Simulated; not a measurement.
**Run report: ZnSe, single-point calculation**

- system: ZnSe (F-43m, 32 atoms in the cell)
- method: DFT, PBE, plane waves, PAW, no spin polarisation

The structure derives from a Materials Project entry.

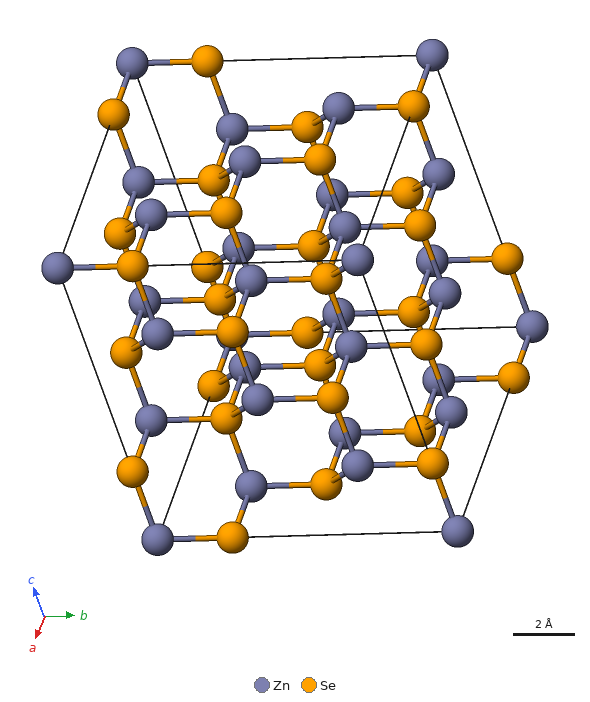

**Figure 1.** The structure as given in the input (ball-and-stick view of the cell of the calculation, seen at an oblique angle). Near neighbours in the crystal (not all of them lie inside the picture): Zn has 4 Se at 2.48 Å; Se has 4 Zn at 2.48 Å.

**Summary**

- outcome: converged
- space group (tolerance 0.01 Å): F-43m (216)
- electrons treated: 448
- free energy: −140632.6140 eV
- Fermi energy: 7.413 eV
- gap on the k-point mesh: 2.97 eV
- pressure: 0.05 GPa
- largest force (length of the vector): under 0.001 eV/Å
- hardware: 8 threads of Intel Xeon (Granite Rapids), 64 GiB of memory available, shared host
- wall time: 6 s (CPU time 34 s)
- peak memory: 2.3 GiB

Settings chosen away from the usual ones: scf.algorithm set to density_mixing; scf.lower_state_search set to standard.

**Input file**
```yaml
crystal:
  lattice:
    - [-5.7317611748, -5.7317611748, -5.7317611748]
    - [-5.7317611748, 5.7317611748, 5.7317611748]
    - [5.7317611748, 5.7317611748, -5.7317611748]
  atoms:
    - { symbol: Zn, position: [0.0, 0.75, 0.25] }
    - { symbol: Zn, position: [0.75, 0.75, 0.5] }
    - { symbol: Zn, position: [0.5, 0.75, 0.75] }
    - { symbol: Zn, position: [0.0, 0.25, 0.75] }
    - { symbol: Zn, position: [1.0, 0.0, 0.0] }
    - { symbol: Zn, position: [0.75, 0.0, 0.25] }
    - { symbol: Zn, position: [0.5, 0.0, 0.5] }
    - { symbol: Zn, position: [0.25, 0.0, 0.75] }
    - { symbol: Zn, position: [0.25, 0.75, 0.0] }
    - { symbol: Zn, position: [0.0, 0.5, 0.5] }
    - { symbol: Zn, position: [0.75, 0.5, 0.75] }
    - { symbol: Zn, position: [0.75, 0.25, 0.0] }
    - { symbol: Zn, position: [0.5, 0.25, 0.25] }
    - { symbol: Zn, position: [0.25, 0.25, 0.5] }
    - { symbol: Zn, position: [0.5, 0.5, 0.0] }
    - { symbol: Zn, position: [0.25, 0.5, 0.25] }
    - { symbol: Se, position: [0.0, 0.0, 0.25] }
    - { symbol: Se, position: [0.75, 0.0, 0.5] }
    - { symbol: Se, position: [0.5, 0.0, 0.75] }
    - { symbol: Se, position: [0.0, 0.5, 0.75] }
    - { symbol: Se, position: [0.0, 0.25, 0.0] }
    - { symbol: Se, position: [0.75, 0.25, 0.25] }
    - { symbol: Se, position: [0.5, 0.25, 0.5] }
    - { symbol: Se, position: [0.25, 0.25, 0.75] }
    - { symbol: Se, position: [0.25, 0.0, 0.0] }
    - { symbol: Se, position: [0.0, 0.75, 0.5] }
    - { symbol: Se, position: [0.75, 0.75, 0.75] }
    - { symbol: Se, position: [0.75, 0.5, 0.0] }
    - { symbol: Se, position: [0.5, 0.5, 0.25] }
    - { symbol: Se, position: [0.25, 0.5, 0.5] }
    - { symbol: Se, position: [0.5, 0.75, 0.0] }
    - { symbol: Se, position: [0.25, 0.75, 0.25] }
basis:
  ecutwfc: 420
  xc_grid: 2
kpoints:
  mp_grid: { grid: [2, 2, 2], shift: [0.5, 0.5, 0.5] }
hamiltonian:
  xc: pbe
scf:
  occupations: { method: gaussian, width: 0.02 }
  algorithm: density_mixing
  lower_state_search: standard
output:
  forces: true
  eigenvalues: true
  stress: true
```

Launch command:
```bash
dft run input.yaml --threads 8 --pin off --max-ram 14336MiB --backend cpu --events-out ev --progress --plain --runs-dir out
```

**What the program printed**
```
Engine: dft, x86_64-unknown-linux-gnu
Pseudopotentials: kind: paw
Pseudopotential: Zn, paw, valence charge 12, recommended cutoff 420 eV (normal), Zn.paw
Pseudopotential: Se, paw, valence charge 16, recommended cutoff 420 eV (normal), Se.paw
Functional definition: PBE
  parameter kappa = 0.804
  parameter beta = 0.06672455060314922
  exchange = pbe_x(kappa = kappa, mu = beta*pi^2/3)
  correlation = pbe_c(beta = beta)
Crystal: 32 atoms, lattice volume = 753.224 Å³
Basis set: ecut = 420 eV, 14771 PW (Γ), exchange–correlation on 144×144×144 points (8 copies of the dense FFT grid, shifted against one another)
Bands: 269, of which v1, the nominal top of the filled ones, is band 224 counted from 1 (223 counted from 0)
Symmetry: 384 space group operations
Space group: F-43m (ITA 216), of the structure as read, at distance tolerance 9.1e-5 Å
k-points: 2 of 8 (time reversal used)
Non-local potential: Zn, projectors of the file, l = 0: 2, l = 1: 2, l = 2: 3, l = 3: 1
Non-local potential: Se, projectors of the file, l = 0: 2, l = 1: 2, l = 2: 3, l = 3: 1
PAW form: soft (Blöchl's): semilocal exchange-correlation on the pseudo side does not see the compensation charge
PAW one-centre angular grid: Zn, 590 points (default); XC on 64 Gauss nodes
PAW one-centre angular grid: Se, 590 points (default); XC on 64 Gauss nodes
Initial density: superposition of atomic densities (neutral atoms: chi_scale 0, normalization atom), corrected by the library's trained network
Initial wavefunctions: pseudopotential atomic-orbital guess
Functional: x = pbe(κ = 0.804, μ = 0.2195149727645171), c = pbe(β = 0.06672455060314922)
SCF iter   1: F=—  HF=-140632.616262 eV  |F-HF|=—  |Δ(HF+E_count)|=         —  Δρ=8.75e-4  dr2=9.83e-3  ethr=1.77e-3  ⟨swp⟩=6.0  Hψ=2028  notcnv=0  defer=12
preconditioner: auto → Resta (q_TF=auto, 2.502 Å⁻¹)  ε∞=5.5  [insulator: Δε(μ)=2.971 eV  Ē_g=10.805 eV  σ=0.020 eV  W_gap=1.00  n_scr=200 (ndim 8)  ℏωp=23.0 eV  f_vac=0.130  D(μ)=0.00/eV (n_scr^D=0)  ε∞_Penn≈5.5]
SCF iter   2: F=—  HF=-140632.613841 eV  |F-HF|=—  |Δ(HF+E_count)|=   2.42e-3  Δρ=4.74e-4  dr2=2.48e-3  ethr=2.19e-6  ⟨swp⟩=2.0  Hψ=801  notcnv=0  defer=59
SCF iter   3: F=—  HF=-140632.614132 eV  |F-HF|=—  |Δ(HF+E_count)|=   2.91e-4  Δρ=2.40e-4  dr2=3.47e-4  ethr=5.53e-7  ⟨swp⟩=2.0  Hψ=745  notcnv=0  defer=41
automatic band count: iteration 3 solves 260 bands in place of 269: the levels show a gap, and the empty bands left out lie too high to hold charge; the band table lists the bands solved (type scf.n_extra_bands for more)
SCF iter   4: F=—  HF=-140632.614085 eV  |F-HF|=—  |Δ(HF+E_count)|=   4.66e-5  Δρ=9.19e-5  dr2=6.90e-5  ethr=7.75e-8  ⟨swp⟩=2.0  Hψ=741  notcnv=0  defer=41
SCF iter   5: F=—  HF=-140632.613996 eV  |F-HF|=—  |Δ(HF+E_count)|=   8.88e-5  Δρ=3.82e-5  dr2=1.44e-5  ethr=1.54e-8  ⟨swp⟩=2.0  Hψ=746  notcnv=0  defer=41
SCF iter   6: F=—  HF=-140632.614023 eV  |F-HF|=—  |Δ(HF+E_count)|=   2.68e-5  Δρ=1.08e-5  dr2=8.86e-7  ethr=3.22e-9  ⟨swp⟩=2.0  Hψ=746  notcnv=0  defer=41
SCF iter   7: F=-140632.614025 eV  HF=-140632.614025 eV  |F-HF|=6.22e-8  |Δ(HF+E_count)|=   1.97e-6  Δρ=2.79e-6  dr2=4.52e-8  ethr=2.23e-11  ⟨swp⟩=7.0  Hψ=2321  notcnv=0
SCF 1 converged in 7 iterations: F = -140632.614025 eV  dr2 = 4.52e-8
  greatest PAW one-centre occupation: 1.000 electrons in one spin orbital (limit 2), on the Se atom at site 31 (counted from 0), in its partial waves of l = 2
```

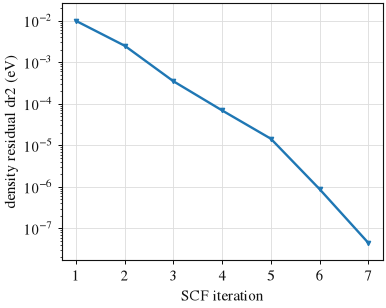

**Figure 2.** Convergence of the self-consistent field: density residual dr2 against the SCF iteration. The residual falls at every step.

```
SCF converged after 7 iterations
Free energy (F): -140632.614025 eV
Harris-Foulkes:  -140632.614025 eV  (|F-HF|=6.22e-8)
Internal energy: -140632.614025 eV  (E = F + TS)
E sigma→0 (E₀):  -140632.614025 eV
Fermi energy:    7.413274 eV
--- Per-component energies (eV) ---
  E_band       = -6265.716658
  E_kinetic    = 3989.492159
  E_local      = -71063.473857  (includes V_loc(G=0)·N_el)
  E_nonlocal   = 298.798326
  E_hartree    = 32882.940216
  E_xc         = -3856.618464
  E_vxc        = -2394.670243  (∫ρ·V_xc dr)
  E_paw        = -59835.982454  (= ΣΔE_a)
  E_vpaw       = -2861.709871  (= ΣTr[D̂ρ^β])
  E_aug_tail   = -0.014960  (compensation charges beyond the density's cutoff)
  E_ewald      = -43047.754993
  E_smearing   = -0.000000  (= −TS)
  E_closure    = -0.000000  (closes the sum)
  Σ components = -140632.614025   (vs F -140632.614025, Δ=0.00e0)
--- Forces (eV/Å), atoms counted from 1 ---
  atom   1  Zn     0.00000000     0.00000000    -0.00000000
  atom   2  Zn     0.00000000     0.00000000     0.00000000
  atom   3  Zn     0.00000000     0.00000000     0.00000000
  atom   4  Zn     0.00000000     0.00000000    -0.00000000
  atom   5  Zn     0.00000000     0.00000000    -0.00000000
  atom   6  Zn     0.00000000     0.00000000     0.00000000
  atom   7  Zn    -0.00000000     0.00000000     0.00000000
  atom   8  Zn     0.00000000     0.00000000    -0.00000000
  atom   9  Zn     0.00000000     0.00000000    -0.00000000
  atom  10  Zn     0.00000000     0.00000000    -0.00000000
  atom  11  Zn     0.00000000     0.00000000     0.00000000
  atom  12  Zn     0.00000000     0.00000000     0.00000000
  atom  13  Zn     0.00000000     0.00000000     0.00000000
  atom  14  Zn     0.00000000     0.00000000    -0.00000000
  atom  15  Zn     0.00000000     0.00000000     0.00000000
  atom  16  Zn     0.00000000     0.00000000    -0.00000000
  atom  17  Se     0.00000000     0.00000000     0.00000000
  atom  18  Se     0.00000000     0.00000000     0.00000000
  atom  19  Se    -0.00000000    -0.00000000     0.00000000
  atom  20  Se     0.00000000     0.00000000     0.00000000
  atom  21  Se     0.00000000     0.00000000     0.00000000
  atom  22  Se    -0.00000000     0.00000000    -0.00000000
  atom  23  Se    -0.00000000    -0.00000000    -0.00000000
  atom  24  Se    -0.00000000    -0.00000000     0.00000000
  atom  25  Se    -0.00000000    -0.00000000     0.00000000
  atom  26  Se     0.00000000     0.00000000    -0.00000000
  atom  27  Se    -0.00000000     0.00000000     0.00000000
  atom  28  Se    -0.00000000     0.00000000    -0.00000000
  atom  29  Se    -0.00000000    -0.00000000    -0.00000000
  atom  30  Se     0.00000000    -0.00000000    -0.00000000
  atom  31  Se    -0.00000000    -0.00000000    -0.00000000
  atom  32  Se    -0.00000000    -0.00000000     0.00000000
  max |Σ_I F_I| component: 8.01e-24 eV/Å
--- Stress (GPa, compression-positive) ---
        0.045629      -0.000000      -0.000000
        0.000000       0.045629       0.000000
        0.000000       0.000000       0.045629
  P = ⅓ Tr σ = 0.0456 GPa (0.456 kbar)
--- Band table (eV) ---
  k-point 0: bands = ["-40.4602", "-40.4602", "-40.4602", "-40.4602", "-40.4602", "-40.4602", "-40.4602", "-40.4602", "-40.4602", "-40.4602", "-40.4602", "-40.4602", "-40.4601", "-40.4601", "-40.4601", "-40.4601", "-40.4601", "-40.4601", "-40.4601", "-40.4601", "-40.4601", "-40.4601", "-40.4601", "-40.4601", "-40.4600", "-40.4600", "-40.4600", "-40.4600", "-40.4600", "-40.4600", "-40.4600", "-40.4600", "-40.4600", "-40.4600", "-40.4600", "-40.4600", "-40.4599", "-40.4599", "-40.4599", "-40.4599",
      "-40.4599", "-40.4599", "-40.4599", "-40.4599", "-40.4599", "-40.4599", "-40.4599", "-40.4599", "-40.4563", "-40.4563", "-40.4563", "-40.4563", "-40.4563", "-40.4563", "-40.4563", "-40.4563", "-40.4563", "-40.4563", "-40.4563", "-40.4563", "-40.4563", "-40.4563", "-40.4563", "-40.4563", "-40.4563", "-40.4563", "-40.4563", "-40.4563", "-40.4562", "-40.4562", "-40.4562", "-40.4562", "-40.4562", "-40.4562", "-40.4562", "-40.4562", "-40.4562", "-40.4562", "-40.4562", "-40.4562",
      "-6.3902", "-6.3902", "-6.3902", "-6.3902", "-5.8793", "-5.8793", "-5.8793", "-5.8793", "-5.8793", "-5.8793", "-5.8793", "-5.8793", "-5.8793", "-5.8793", "-5.8793", "-5.8793", "-0.0522", "-0.0522", "-0.0522", "-0.0522", "-0.0522", "-0.0522", "-0.0522", "-0.0522", "-0.0321", "-0.0321", "-0.0321", "-0.0321", "-0.0146", "-0.0146", "-0.0146", "-0.0146", "-0.0146", "-0.0146", "-0.0146", "-0.0146", "-0.0146", "-0.0146", "-0.0146", "-0.0146",
      "0.0574", "0.0574", "0.0574", "0.0574", "0.0574", "0.0574", "0.0574", "0.0574", "0.0574", "0.0574", "0.0574", "0.0574", "0.1534", "0.1534", "0.1534", "0.1534", "0.1534", "0.1534", "0.1534", "0.1534", "0.1534", "0.1534", "0.1534", "0.1534", "0.2422", "0.2422", "0.2422", "0.2422", "0.2422", "0.2422", "0.2422", "0.2422", "0.2668", "0.2668", "0.2668", "0.2668", "0.2668", "0.2668", "0.2668", "0.2668",
      "0.2668", "0.2668", "0.2668", "0.2668", "0.3759", "0.3759", "0.3759", "0.3759", "0.3759", "0.3759", "0.3759", "0.3759", "0.3759", "0.3759", "0.3759", "0.3759", "1.8814", "1.8814", "1.8814", "1.8814", "1.8814", "1.8814", "1.8814", "1.8814", "1.8814", "1.8814", "1.8814", "1.8814", "3.3642", "3.3642", "3.3642", "3.3642", "4.0041", "4.0041", "4.0041", "4.0041", "4.0041", "4.0041", "4.0041", "4.0041",
      "4.0041", "4.0041", "4.0041", "4.0041", "4.8216", "4.8216", "4.8216", "4.8216", "4.8216", "4.8216", "4.8216", "4.8216", "4.8216", "4.8216", "4.8216", "4.8216", "5.8745", "5.8745", "5.8745", "5.8745", "5.8745", "5.8745", "5.8745", "5.8745", "8.9827", "8.9827", "8.9827", "8.9827", "10.0658", "10.0658", "10.0658", "10.0658", "10.0658", "10.0658", "10.0658", "10.0658", "10.0658", "10.0658", "10.0658", "10.0658",
      "11.8426", "11.8426", "11.8426", "11.8426", "11.8426", "11.8426", "11.8426", "11.8426", "11.8426", "11.8426", "11.8426", "11.8426", "12.7529", "12.7529", "12.7529", "12.7529", "12.7529", "12.7529", "12.7529", "12.7529"]
  k-point 1: bands = ["-40.4603", "-40.4602", "-40.4602", "-40.4602", "-40.4602", "-40.4602", "-40.4602", "-40.4602", "-40.4601", "-40.4601", "-40.4601", "-40.4601", "-40.4601", "-40.4601", "-40.4601", "-40.4601", "-40.4601", "-40.4601", "-40.4600", "-40.4600", "-40.4600", "-40.4600", "-40.4600", "-40.4600", "-40.4600", "-40.4600", "-40.4600", "-40.4600", "-40.4600", "-40.4600", "-40.4600", "-40.4600", "-40.4600", "-40.4600", "-40.4600", "-40.4600", "-40.4600", "-40.4600", "-40.4599", "-40.4599",
      "-40.4599", "-40.4599", "-40.4599", "-40.4599", "-40.4599", "-40.4599", "-40.4599", "-40.4599", "-40.4564", "-40.4564", "-40.4564", "-40.4563", "-40.4563", "-40.4563", "-40.4563", "-40.4563", "-40.4563", "-40.4563", "-40.4563", "-40.4563", "-40.4563", "-40.4563", "-40.4563", "-40.4563", "-40.4563", "-40.4563", "-40.4563", "-40.4563", "-40.4563", "-40.4562", "-40.4562", "-40.4562", "-40.4562", "-40.4562", "-40.4562", "-40.4562", "-40.4562", "-40.4562", "-40.4562", "-40.4562",
      "-6.6023", "-6.2002", "-6.2002", "-6.2002", "-6.2002", "-6.0041", "-6.0041", "-6.0041", "-6.0041", "-5.9127", "-5.8223", "-5.8223", "-5.8223", "-5.8223", "-5.7454", "-5.7454", "-0.1039", "-0.0713", "-0.0713", "-0.0644", "-0.0516", "-0.0516", "-0.0516", "-0.0516", "-0.0149", "-0.0149", "-0.0131", "-0.0131", "-0.0131", "-0.0131", "-0.0052", "-0.0052", "-0.0052", "-0.0052", "-0.0037", "-0.0037", "-0.0037", "-0.0037", "0.0103", "0.0103",
      "0.0103", "0.0103", "0.0254", "0.0254", "0.0254", "0.0254", "0.0537", "0.0537", "0.0537", "0.0537", "0.0918", "0.0918", "0.1095", "0.1095", "0.1525", "0.1525", "0.2056", "0.2056", "0.2056", "0.2056", "0.2172", "0.2172", "0.2172", "0.2172", "0.2298", "0.2298", "0.2298", "0.2298", "0.2317", "0.2390", "0.2390", "0.2390", "0.2390", "0.2458", "0.2458", "0.2458", "0.2458", "0.2484", "0.2646", "0.2646",
      "0.2646", "0.2646", "0.2695", "0.2695", "0.2796", "0.2837", "0.3080", "0.3080", "0.3080", "0.3080", "0.4317", "0.4317", "0.4317", "0.4317", "0.4638", "0.4638", "1.7384", "1.7384", "1.7384", "1.7384", "1.7568", "1.7568", "1.8868", "1.8868", "1.8868", "1.8868", "2.2848", "3.0163", "3.0163", "3.0163", "3.0163", "3.4872", "3.4872", "3.4872", "3.4872", "3.9694", "3.9694", "4.0246", "4.0246", "4.5014",
      "4.5014", "4.6669", "4.6669", "4.6669", "4.6669", "4.6870", "4.6870", "4.6870", "4.6870", "4.7388", "4.7388", "4.7388", "4.7388", "5.0117", "5.4503", "5.4503", "5.4503", "5.4503", "5.4843", "5.4843", "5.4843", "5.4843", "5.9259", "5.9259", "8.9006", "9.6105", "9.6105", "9.6105", "9.6105", "9.6227", "10.0541", "10.2441", "10.2441", "10.3220", "10.3220", "10.3220", "10.3220", "10.5656", "10.5656", "10.9065",
      "10.9065", "10.9065", "10.9065", "11.2212", "11.2212", "11.2212", "11.2212", "11.4100", "12.2791", "12.2791", "12.2791", "12.2791", "12.3964", "12.3964", "12.3964", "12.3964", "12.7760", "12.7760", "13.0067", "13.0067"]
```

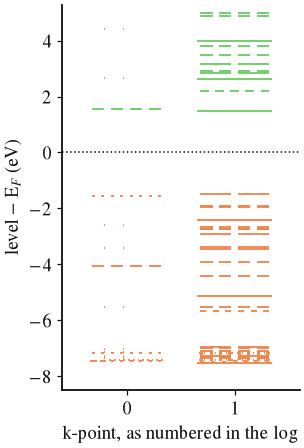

**Figure 3.** Kohn–Sham levels near the Fermi level (dotted) at the few k-points that the log prints; levels within 0.02 eV of each other stand side by side. Among these points the highest filled and lowest empty levels are 2.97 eV apart, which is the gap on the mesh.
